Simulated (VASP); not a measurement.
# Electron bands of Cs₂InAgCl₆ by LDA, PBEsol and r²SCAN

Cs₂InAgCl₆, cubic, space group Fm3̄m (No. 225), a = 10.469 Å. The same cell and path were run with LDA, PBEsol and r²SCAN in VASP. Each set has its zero at its own valence-band top.

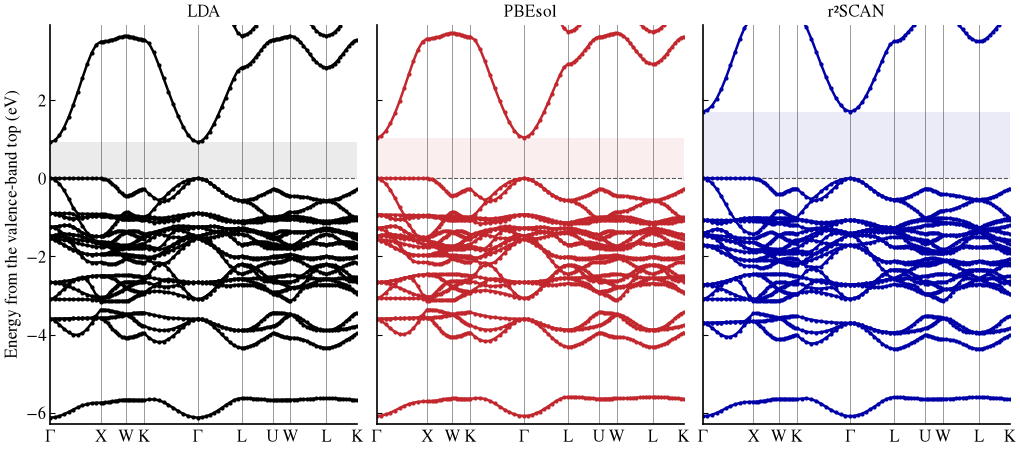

```
functional  gap on the path (eV)  smallest vertical gap (eV)  valence top  conduction bottom
       LDA                  0.92                        0.92            Γ                  Γ
    PBEsol                  1.04                        1.04            Γ                  Γ
    r²SCAN                  1.71                        1.71            Γ                  Γ
```

r²SCAN gives the widest gap on this path, 1.71 eV, and LDA the narrowest, 0.92 eV: 0.79 eV apart. Both band edges stay at the same points. Spin–orbit coupling is left out; with In in the crystal it would split and shift some of these bands, gaps included.

Unless a measurement is named, the values are calculated.

What the underlying runs cost (VASP, SCF and bands, Cs2InAgCl6, 10 atoms, k-mesh 3×3×3, cutoff 400 eV), all on 8 MPI ranks of AMD EPYC 9R45 (Zen 5), shared host:

| level | wall time |
| --- | --- |
| LDA | 69 s |
| PBEsol | 69 s |
| r2SCAN | 3.7 min |
